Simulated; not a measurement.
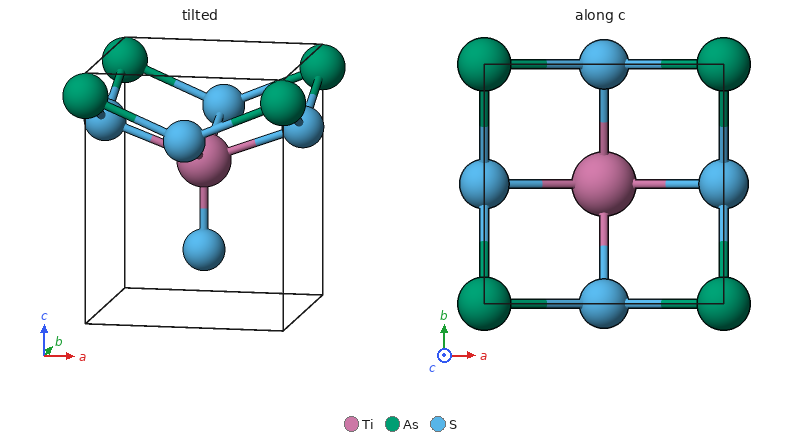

This ball-and-stick model is shown slightly off an axis and along the c axis. Lines trace the edges of the conventional unit cell. Cell: a = 4.63 Å, b = 4.63 Å, c = 5.86 Å, α = 90.00°, β = 90.00°, γ = 90.00°.

The initial geometry was a structure type filled with these elements by a generator (whether the compound takes this form wasn't checked). Earlier steps of the study, as a rule a relaxation of our own, may have changed the cell and positions, so they can lie some per cent off the listed ones. An electronic-structure calculation with the program was run on it.

**Give a description of the structure.**

The formula is TiAsS₃. Its lattice is primitive tetragonal, its space group P4mm (No. 99). Cell content 1 Ti, 1 As, 3 S; Z = 1. Ti is linked to five S at about 2.1 to 2.5 Å. Each As atom has four S at about 2.5 Å around it. S takes two kinds of site: 2c with two Ti and two As (about 2.5 Å to Ti, 2.5 Å to As); 1b with one Ti at about 2.1 Å. The bonds build TiAsS3 layers parallel to (001).

Method used: DFT PBE, scalar-relativistic, plane waves, PAW. It ran with wavefunction cutoff 420 eV, the zone sampled with 8×8×6 points, Gaussian smearing of 0.1 eV, no spin polarisation.

**What is the electronic character?**

A metal: bands cross the Fermi level.

**How are the electrons shared out in a Bader analysis?**

Ti +1.68 e; As +0.67 e; S -0.81 to -0.73 e.

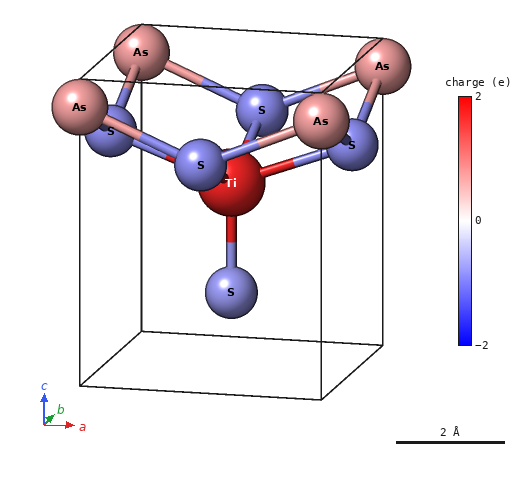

The atoms coloured by those charges. The run's cell of 5 atoms is drawn.

**Can this geometry be taken as optimised?**

Yes. All forces vanish to within 0.01 eV/Å. The pressure is 0.0 GPa, close to zero.

Timing: the PBE single point behind this (5 atoms in its input) took 2.1 min on one thread of Arm Neoverse V1, with a peak memory of 0.61 GiB. The command was `dft run input.yaml --threads 1 --pin off --max-ram 2560MiB --backend cpu --events-out ev --progress --plain --runs-dir out`. The host was shared, and the program was a development build.
